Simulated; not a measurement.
## Te: field-gradient calculation

The run: field-gradient calculation of Te (P-1, 3 atoms in the cell). Method and program: DFT, PBE, PAW with the program's default frozen-core files, scalar-relativistic, no spin polarisation.

The structure derives from an entry of the Crystallography Open Database. It belongs to a series of runs on one base structure; here: equal xy, yz and zx shear strains of +3 %, PAW files. Figures and captions count atoms from 1; the log counts them from 0 in places.

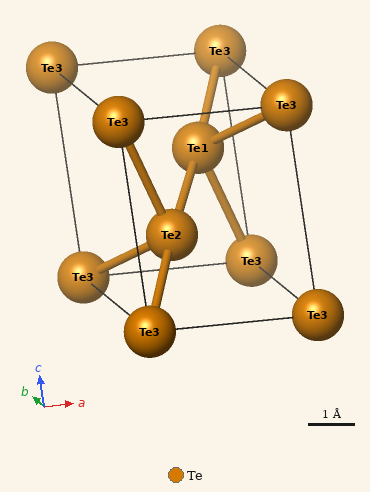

Figure 1. The structure as given in the input (ball-and-stick view of the cell of the calculation, set on other vectors, seen slightly off an axis; atoms are numbered from 1 in the order of the input).

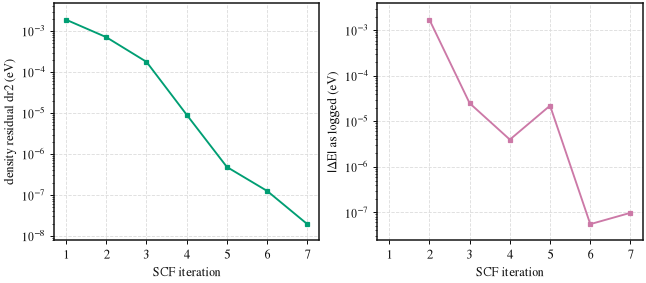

Figure 2. Convergence of the self-consistent field: density residual dr2 and size of the energy change against the SCF iteration. The residual falls at every step.

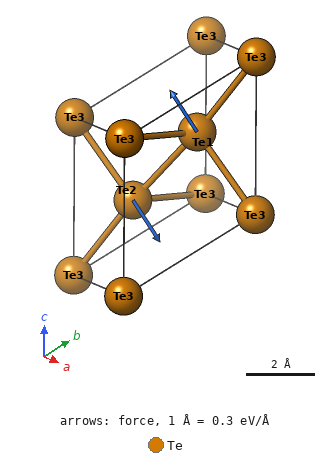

Figure 3. Forces on the atoms as blue arrows (ball-and-stick view of the cell of the calculation, set on other vectors, seen slightly off an axis; atoms are numbered from 1 in the order of the input). The largest act on Te1, Te2 (0.45 eV/Å). The geometry is not a stationary point of this energy.

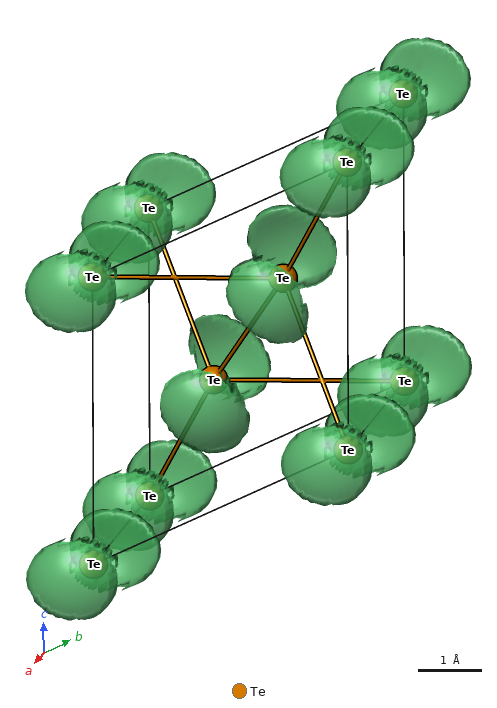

Figure 4. Isosurface of the ELF at 0.6 (green), seen slightly off an axis. Only the valence region is drawn (cores and ρ < 0.01 e/Å³ removed). Sticks mark near contacts. The outline is the cell set on symmetry axes. Profiles from the grid: Te–Te (3.02 Å): the ELF is about 0.50 at the midpoint. Te–Te (3.08 Å): the ELF is about 0.50 at the midpoint. The fields are those of the smooth PAW valence density.

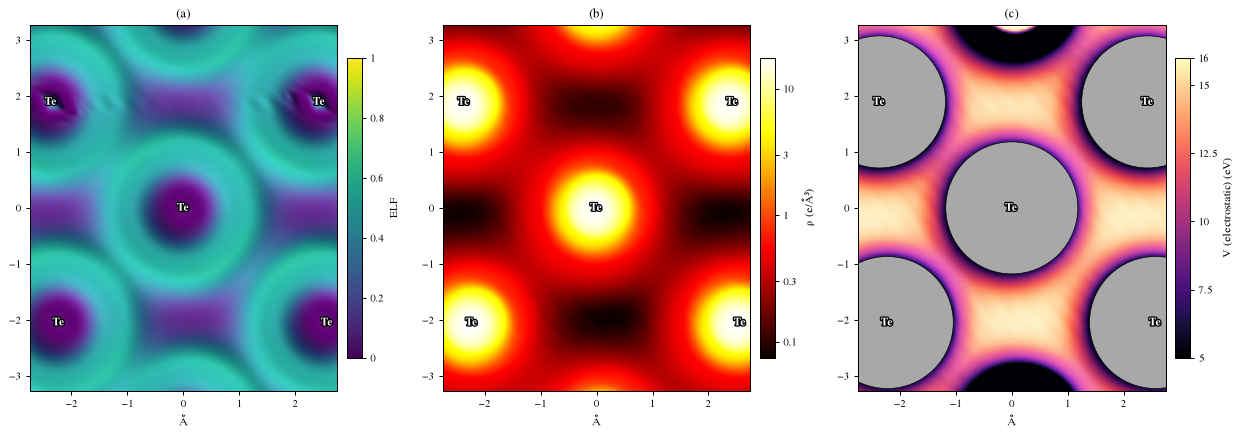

Figure 5. (a) ELF; (b) valence electron density; (c) electrostatic potential energy of an electron on the (11̄0) plane of the conventional cell. Grey discs, where drawn, cover atomic cores. Atoms in the plane: Te. Te–Te (3.02 Å): ρ is about 0.3 e/Å³ halfway; the ELF is about 0.50 at the midpoint. Te–Te (3.08 Å): the density is about 0.27 e/Å³ at the midpoint; the ELF is about 0.50 at the midpoint. Away from the nuclei the density in this plane falls to 0.07 e/Å³ at its lowest. Outside the cores the potential energy rises away from the atoms and is highest about 2.0 Å from the nearest atoms; outside the discs it spans about 10 eV, and its zero is arbitrary.

The input and output of the run follow.

### Input
```yaml
crystal:
  lattice:
    - [4.198532, -2.3076885, 0.0279435]
    - [4.269668, 2.4347115, 0.0990795]
    - [-0.07108975, 0.0574035, 3.95539325]
  atoms:
    - { symbol: Te, position: [0.676, 0.676, 0.675] }
    - { symbol: Te, position: [0.324, 0.324, 0.325] }
    - { symbol: Te, position: [0.0, 0.0, 0.0] }
kpoints:
  mp_grid: { grid: [8, 8, 8] }
scf:
  occupations: { method: fermi_dirac, width: 0.05 }
hamiltonian:
  xc: pbe
  pseudopotentials: { kind: paw }
output:
  forces: true
  stress: true
  eigenvalues: true
  efg: { contact_densities: true }
  write_density: true
  write_potential: true
  elf: true
  volumetric_format: npy
```

Command:
```bash
dft run input.yaml --threads 1 --pin off --max-ram 4096MiB --backend cpu --events-out ev --progress --plain --runs-dir out
```

### Log
```
Te: output.efg is read without spin–orbit coupling, which moves field gradients at and beside such atoms by some per cent and up to a factor of two; PAW files take it under magnetization.noncollinear and magnetization.spin_orbit
Engine: dft, x86_64-unknown-linux-gnu
Pseudopotentials: kind: paw
Pseudopotential: Te, paw, valence charge 16, recommended cutoff 420 eV (normal), Te.paw
Functional definition: PBE
  parameter kappa = 0.804
  parameter beta = 0.06672455060314922
  exchange = pbe_x(kappa = kappa, mu = beta*pi^2/3)
  correlation = pbe_c(beta = beta)
Crystal: 3 atoms, lattice volume = 79.410 Å³
Basis set: ecut = 420 eV, 1563 PW (Γ), exchange–correlation on 72×72×54 points (8 copies of the dense FFT grid, shifted against one another)
Bands: 29, of which v1, the nominal top of the filled ones, is band 24 counted from 1 (23 counted from 0)
Symmetry: 2 space group operations
Space group: P-1 (ITA 2), of the structure as read, at distance tolerance 4.3e-5 Å
k-points: 260 of 512
Non-local potential: Te, projectors of the file, l = 0: 2, l = 1: 2, l = 2: 2, l = 3: 2
PAW form: soft (Blöchl's): semilocal exchange-correlation on the pseudo side does not see the compensation charge
PAW one-centre angular grid: Te, 590 points (default); XC on 64 Gauss nodes
Initial density: superposition of atomic densities (neutral atoms: chi_scale 0, normalization atom), corrected by the library's trained network
Initial wavefunctions: pseudopotential atomic-orbital guess
Functional: x = pbe(κ = 0.804, μ = 0.2195149727645171), c = pbe(β = 0.06672455060314922)
SCF iter   1: F=—  HF=-20939.172259 eV  |F-HF|=—  |Δ(HF+E_count)|=         —  Δρ=1.69e-3  dr2=1.90e-3  ethr=1.77e-3  ⟨swp⟩=7.6  Hψ=35011  notcnv=0
preconditioner: auto → Kerker (q_TF=auto, 2.509 Å⁻¹)  [metal: Δε(μ)=0.002 eV  Ē_g=9.225 eV  σ=0.050 eV  W_gap=0.01  n_scr=20 (ndim 8)  ℏωp=17.7 eV  f_vac=0.000  D(μ)=1.79/eV (n_scr^D=8)]
SCF iter   2: F=—  HF=-20939.170538 eV  |F-HF|=—  |Δ(HF+E_count)|=   1.72e-3  Δρ=1.03e-3  dr2=7.12e-4  ethr=3.97e-6  ⟨swp⟩=2.0  Hψ=15918  notcnv=0  defer=4
SCF iter   3: F=—  HF=-20939.170563 eV  |F-HF|=—  |Δ(HF+E_count)|=   2.51e-5  Δρ=4.66e-4  dr2=1.78e-4  ethr=1.48e-6  ⟨swp⟩=2.1  Hψ=13751  notcnv=0  defer=4
SCF iter   4: F=—  HF=-20939.170567 eV  |F-HF|=—  |Δ(HF+E_count)|=   3.98e-6  Δρ=1.23e-4  dr2=9.09e-6  ethr=3.72e-7  ⟨swp⟩=2.0  Hψ=9832  notcnv=0  defer=4
SCF iter   5: F=—  HF=-20939.170545 eV  |F-HF|=—  |Δ(HF+E_count)|=   2.22e-5  Δρ=2.24e-5  dr2=4.84e-7  ethr=1.89e-8  ⟨swp⟩=2.0  Hψ=13750  notcnv=0  defer=4
SCF iter   6: F=—  HF=-20939.170545 eV  |F-HF|=—  |Δ(HF+E_count)|=   5.51e-8  Δρ=1.53e-5  dr2=1.26e-7  ethr=2.08e-10  ⟨swp⟩=11.8  Hψ=58518  notcnv=0
SCF iter   7: F=-20939.170545 eV  HF=-20939.170545 eV  |F-HF|=2.85e-8  |Δ(HF+E_count)|=   9.78e-8  Δρ=6.22e-6  dr2=1.95e-8  ethr=2.08e-10  ⟨swp⟩=8.8  Hψ=46558  notcnv=0
SCF 1 converged in 7 iterations: F = -20939.170545 eV  dr2 = 1.95e-8
  greatest PAW one-centre occupation: 0.998 electrons in one spin orbital (limit 2), on the Te atom at site 2 (counted from 0), in its partial waves of l = 2
SCF converged after 7 iterations
Free energy (F): -20939.170545 eV
Harris-Foulkes:  -20939.170545 eV  (|F-HF|=2.85e-8)
Internal energy: -20939.156139 eV  (E = F + TS)
E sigma→0 (E₀):  -20939.163342 eV
Entropy (-TS):   -0.014406 eV (-4.802 meV/atom)
Fermi energy:    12.652375 eV
--- Per-component energies (eV) ---
  E_band       = -624.916544
  E_kinetic    = 546.203302
  E_local      = -2972.623366  (includes V_loc(G=0)·N_el)
  E_nonlocal   = -931.215654
  E_hartree    = 2093.251170
  E_xc         = -375.575347
  E_vxc        = -316.029842  (∫ρ·V_xc dr)
  E_paw        = -13985.852813  (= ΣΔE_a)
  E_vpaw       = -1137.763610  (= ΣTr[D̂ρ^β])
  E_aug_tail   = -0.000614  (compensation charges beyond the density's cutoff)
  E_ewald      = -5313.342817
  E_smearing   = -0.014406  (= −TS)
  E_closure    = -0.000000  (closes the sum)
  Σ components = -20939.170545   (vs F -20939.170545, Δ=0.00e0)
--- Forces (eV/Å), atoms counted from 1 ---
  atom   1  Te    -0.42049750     0.00234180    -0.16835048
  atom   2  Te     0.42049750    -0.00234180     0.16835048
  atom   3  Te     0.00000000     0.00000000     0.00000000
  max |Σ_I F_I| component: 0.00e0 eV/Å
--- Stress (GPa, compression-positive) ---
        8.574864      -0.509606      -0.197417
       -0.509606       9.888819      -0.643355
       -0.197417      -0.643355       9.956376
  P = ⅓ Tr σ = 9.4734 GPa (94.734 kbar)
--- PAW observables at the nuclei: V_zz in 10²¹ V/m², potentials from the cell's mean, atoms counted from 1 ---
  atom   1  Te V_zz =   -29.180647   η = 0.2831   by run symmetry: allowed
            electrostatic potential = -8651.461309 V   contact ρ = 1468788.014849 e/Å³
  atom   2  Te V_zz =   -29.180647   η = 0.2831   by run symmetry: allowed
            electrostatic potential = -8651.461309 V   contact ρ = 1468788.014849 e/Å³
  atom   3  Te V_zz =   -32.705417   η = 0.5296   by run symmetry: allowed
            electrostatic potential = -8651.423172 V   contact ρ = 1468790.773037 e/Å³
--- Band table (eV; the first three rows and the last of 260) ---
  k-point 0: bands = ["-24.9042", "-24.8976", "-24.8607", "-24.8514", "-24.8411", "-24.8249", "-24.7947", "-24.7681", "-24.7622", "-24.7584", "-24.7458", "-24.7433", "-24.7422", "-24.7258", "-24.7240", "-2.1922", "3.0517", "3.0757", "7.9762", "8.1214", "8.6639", "8.7677", "10.4689", "10.7430", "14.1898", "15.6348", "15.8816", "18.4480", "18.7644"]
  k-point 1: bands = ["-24.9031", "-24.8969", "-24.8612", "-24.8528", "-24.8405", "-24.8271", "-24.7953", "-24.7683", "-24.7627", "-24.7595", "-24.7472", "-24.7423", "-24.7388", "-24.7239", "-24.7236", "-2.0645", "2.4136", "3.5883", "8.0220", "8.2202", "8.7995", "8.9002", "9.6871", "11.4856", "13.5494", "14.9220", "15.1651", "17.6115", "18.1443"]
  k-point 2: bands = ["-24.9004", "-24.8950", "-24.8623", "-24.8555", "-24.8399", "-24.8326", "-24.7968", "-24.7699", "-24.7638", "-24.7588", "-24.7509", "-24.7369", "-24.7352", "-24.7229", "-24.7198", "-1.6870", "1.5932", "4.0409", "8.1642", "8.4398", "9.0628", "9.3088", "9.4033", "11.5530", "12.2544", "13.5678", "13.7849", "16.6659", "17.1587"]
  k-point 259: bands = ["-24.9116", "-24.8949", "-24.8470", "-24.8454", "-24.8232", "-24.8212", "-24.8134", "-24.7723", "-24.7681", "-24.7624", "-24.7533", "-24.7516", "-24.7340", "-24.7224", "-24.7159", "0.4143", "1.1864", "1.5089", "5.7288", "8.4739", "8.5337", "8.7836", "8.9133", "14.1901", "14.2739", "14.7253", "15.5412", "19.5053", "19.6732"]
```

### File rho_z.tsv
```
# z_ang	rho[e/angstrom^3]
# format = dft-planar-average/11
# lattice	4.198532000	-2.307688500	0.027943500
# lattice	4.269668000	2.434711500	0.099079500
# lattice	-0.071089750	0.057403500	3.955393250
# sites	3
# site	52	5.676517619	0.124614911	2.755757992
# site	52	2.720592631	0.059811590	1.326658258
# site	52	0.000000000	0.000000000	0.000000000
0.000000	8.297378e-1
0.146535	7.785302e-1
0.293070	6.501687e-1
0.439605	5.042604e-1
0.586141	4.115356e-1
0.732676	4.236397e-1
0.879211	5.328898e-1
1.025746	6.791278e-1
1.172281	7.922219e-1
1.318816	8.178086e-1
1.465351	7.417233e-1
1.611886	5.993045e-1
1.758422	4.530810e-1
1.904957	3.610538e-1
2.051492	3.610538e-1
2.198027	4.530810e-1
2.344562	5.993045e-1
2.491097	7.417233e-1
2.637632	8.178086e-1
2.784167	7.922219e-1
2.930703	6.791278e-1
3.077238	5.328898e-1
3.223773	4.236397e-1
3.370308	4.115356e-1
3.516843	5.042604e-1
3.663378	6.501687e-1
3.809913	7.785302e-1
```

### File v_z.tsv
```
# z_ang	v_es[eV]	v_tot[eV]
# format = dft-planar-average/11
# xc	pbe
# density_cutoff_ev	1680
# datasets	Te=:simpson_from_first_knot:soft
# lattice	4.198532000	-2.307688500	0.027943500
# lattice	4.269668000	2.434711500	0.099079500
# lattice	-0.071089750	0.057403500	3.955393250
# sites	3
# site	52	5.676517619	0.124614911	2.755757992
# site	52	2.720592631	0.059811590	1.326658258
# site	52	0.000000000	0.000000000	0.000000000
0.000000	1.250944e1	1.851490e0
0.146535	1.204046e1	1.399165e0
0.293070	1.072473e1	1.332469e-1
0.439605	9.131728e0	-1.379116e0
0.586141	8.143980e0	-2.325350e0
0.732676	8.302824e0	-2.173366e0
0.879211	9.539238e0	-9.386054e-1
1.025746	1.120112e1	7.023399e-1
1.172281	1.242329e1	1.918119e0
1.318816	1.277382e1	2.288924e0
1.465351	1.225273e1	1.817500e0
1.611886	1.104256e1	6.886702e-1
1.758422	9.546125e0	-7.137084e-1
1.904957	8.501872e0	-1.716423e0
2.051492	8.501872e0	-1.716423e0
2.198027	9.546125e0	-7.137084e-1
2.344562	1.104256e1	6.886702e-1
2.491097	1.225273e1	1.817500e0
2.637632	1.277382e1	2.288924e0
2.784167	1.242329e1	1.918119e0
2.930703	1.120112e1	7.023399e-1
3.077238	9.539238e0	-9.386054e-1
3.223773	8.302824e0	-2.173366e0
3.370308	8.143980e0	-2.325350e0
3.516843	9.131728e0	-1.379116e0
3.663378	1.072473e1	1.332469e-1
3.809913	1.204046e1	1.399165e0
```

### Results in brief

```tsv
quantity	value
outcome	converged
space group (tolerance 0.01 Å)	P-1 (2)
electrons treated	48
free energy	−20939.1705 eV
Fermi energy	12.652 eV
pressure	9.47 GPa
field gradient V_zz (10²¹ V/m²)	Te −29.18, Te −29.18, Te −32.71
largest force (length of the vector)	0.453 eV/Å
hardware	1 thread of Intel Xeon @ 2.90GHz (Ice Lake), 64 GiB of memory available, shared host
wall time	39 s
peak memory	0.71 GiB
```

### Remarks

The program warns: the field gradients leave out spin–orbit coupling. The cell is under a pressure of 9.5 GPa at this level, so it is not at its equilibrium volume.
